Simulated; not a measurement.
**NdN: density, localisation and related maps**

```cif
data_structure
_symmetry_space_group_name_H-M 'P 1'
_symmetry_Int_Tables_number 1
_cell_length_a 5.1320
_cell_length_b 5.1320
_cell_length_c 5.1320
_cell_angle_alpha 90.000
_cell_angle_beta 90.000
_cell_angle_gamma 90.000
_cell_volume 135.16
loop_
_atom_site_label
_atom_site_type_symbol
_atom_site_fract_x
_atom_site_fract_y
_atom_site_fract_z
_atom_site_occupancy
Nd1 Nd 0.50000 0.00000 0.00000 1
Nd2 Nd 0.00000 0.50000 0.00000 1
Nd3 Nd 0.00000 0.00000 0.50000 1
Nd4 Nd 0.50000 0.50000 0.50000 1
N1 N 0.00000 0.00000 0.00000 1
N2 N 0.50000 0.50000 0.00000 1
N3 N 0.50000 0.00000 0.50000 1
N4 N 0.00000 0.50000 0.50000 1
```

Space group Fm-3m; computed pressure about 3 GPa in this cell; the SCF solution may not be the lowest one; no Hubbard U on the f states and no spin–orbit coupling; the program warned that an open shell was started evenly filled; spin-polarised.

These are results of an electronic-structure code, Kohn-Sham DFT of a periodic cell, BLYP, built-in PAW, not measurements.

The density is the valence pseudo-density of a PAW calculation; it isn't the true density close to the nuclei.

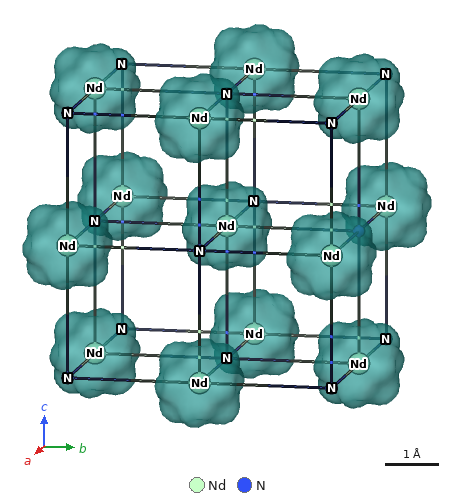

Figure 1. Isosurface of the spin density at +0.2 e/Å³ (teal), seen slightly off an axis. Sticks mark near contacts.

Question: Where is the spin, and how is it ordered?

Answer: The spin density sits on Nd: +2.9 μB (×4) in one cell of 8 atoms, with smaller moments on N (up to −0.12 μB): parallel moments, as they must be, since the calculation's own cell holds one magnetic site. The cell of the calculation (2 atoms) carries 3.0 μB of net spin moment.

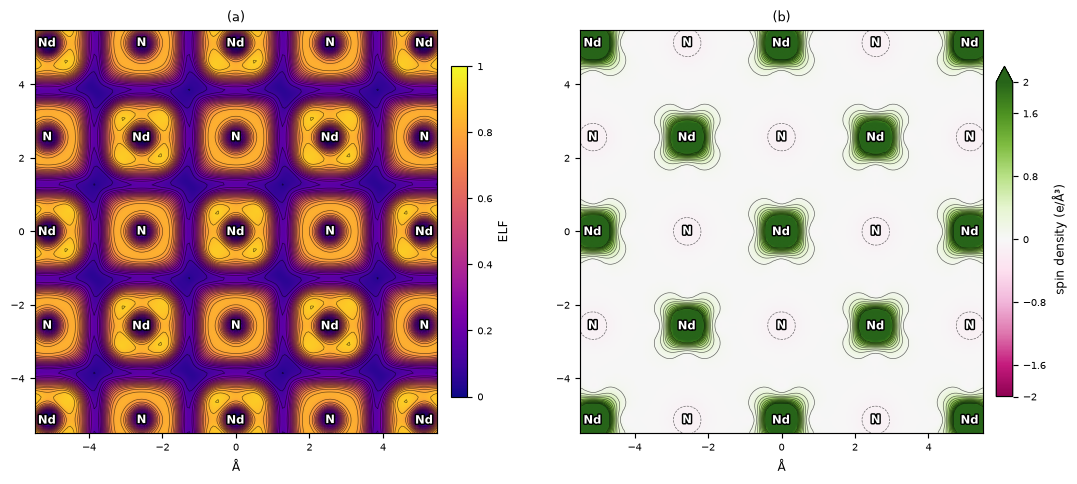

Figure 2. (a) ELF; (b) spin density (up minus down) on the (001) plane of the conventional cell.

Question: What does the map show?

Answer:
- The plane passes through Nd and N nuclei.
- Nd–N (2.57 Å): the ELF peaks at about 0.80 in the valence shell of N, 0.7 Å from its nucleus, and drops to about 0.15 between the two atoms; no localised pair shows between them.
- The features right at Nd lie inside the PAW spheres, where the map follows smoothed inner orbitals and isn't to be read closely.

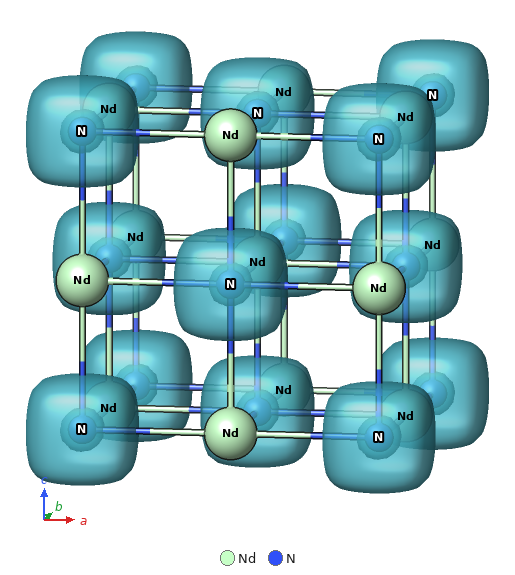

Figure 3. Isosurface of the ELF at 0.6 (cyan), seen slightly off an axis. Core shells and regions of very low density are left out. Sticks mark near contacts.

Question: Identify the bonds, lone pairs and shells in this picture.

Answer: The surface consists of four regions wrapped around N (the valence shell of each), counted in one cell of 8 atoms. Regions shared between cells count once.

The BLYP band structure behind this (2 atoms in its input) took 6.8 s of wall time on 2 threads of Arm Neoverse V1, with a peak memory of 0.34 GiB. Command: `dft run input.yaml --threads 2 --pin off --max-ram 5632MiB --backend cpu --events-out ev --progress --plain --runs-dir out`. The host was shared, and the program was a development build.
